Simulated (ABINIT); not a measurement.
# Bands of LiH along high-symmetry lines

LiH, cubic, space group Fm3̄m (No. 225), a = 4.074 Å. These bands were taken from a PBE calculation by ABINIT (a plane-wave cutoff of 898 eV). Dots are the computed points. Zero is the top of the valence band.

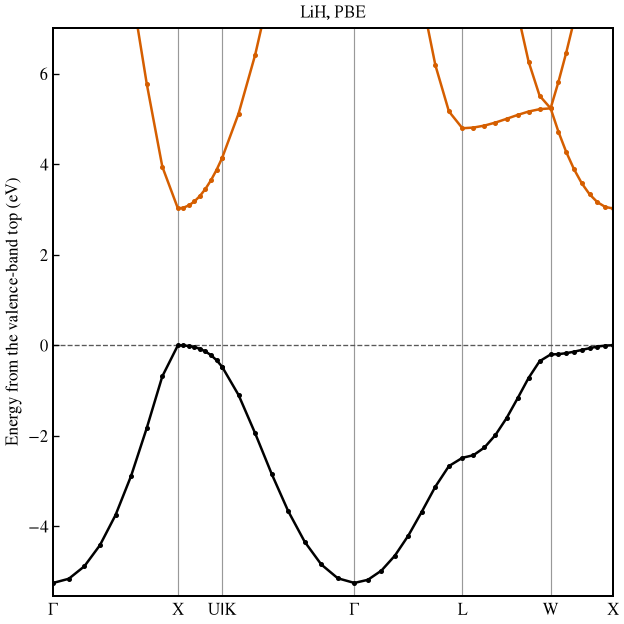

Both band edges lie at X on this path. The gap is 3.02 eV and direct on this path, to within 0.01 eV. The uppermost valence band stands alone and spans 5.3 eV. PBE as a rule gives too small a gap, so the measured one is probably larger.

Measured cost of this study's runs, whether or not they are used above (ABINIT, PBE, LiH, 2 atoms, cutoff 33 Ha), all on 8 MPI ranks of Arm Neoverse V2, shared host:

| run | k-mesh | wall time |
| --- | --- | --- |
| SCF | 8×8×8 | 1.8 s |
| bands | – | 1.7 s |

Each time is that of one step. Some steps read the files of earlier runs, which need not all be listed here.
